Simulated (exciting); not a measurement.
# X-ray absorption near the N K edge of GaN, electron and core hole interacting

GaN, hexagonal, space group P6₃mc (No. 186), a = 3.180 Å and c = 5.166 Å. The absorbing N atom has four Ga at 1.94 Å as nearest neighbours. The N K edge comes from the Bethe–Salpeter equation on PBE bands in exciting, an all-electron program, with 18 empty bands on 5 × 5 × 3 k-points and a Lorentzian half width of 0.45 eV. One curve leaves out the interaction between the excited electron and the core hole.

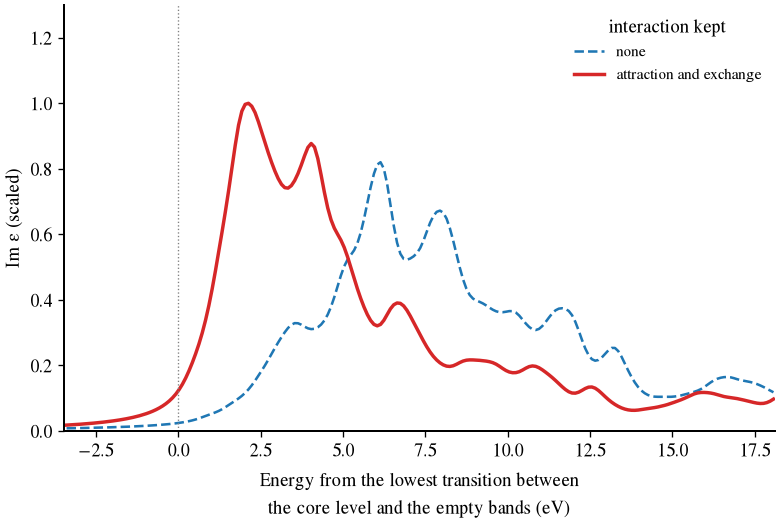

In the range drawn the curve without any interaction is highest at 6.1 eV, the one with the full interaction at 2.1 eV. Of the absorption drawn, the part below 3 eV rises from 6 to 34 %: the attraction between the electron and the hole moves weight down. The first bright line lies 0.5 eV above the plot's zero but 0.4 eV below the lowest transition that this mesh of k-points holds: the core hole attracts the electron, but whether it binds it this run doesn't tell. On 75 k-points such energies aren't converged. Small wiggles at higher energy come partly from the coarse mesh. The computed onset is no measured edge energy, so only energy differences are shown.

Wall times in the study that this comes from, which may hold more runs than are used here (exciting, PBE, LAPW, GaN, 4 atoms), on shared hosts:

| run | k-mesh | empty bands | hardware | runs | wall time |
| --- | --- | --- | --- | --- | --- |
| SCF | 6×6×3 | – | 4 MPI ranks of Arm Neoverse V1 | 2 | 51 s to 1.9 min each |
| core-level BSE | 5×5×3 | 18 | 4 MPI ranks of Arm Neoverse V1 | 1 | 8.9 min |
| independent-particle core spectrum, from stored matrix elements | 5×5×3 | 18 | 4 threads of Arm Neoverse V1 | 1 | 1.5 s |

Each time is that of one step. Some steps read the files of earlier runs, which need not all be listed here.
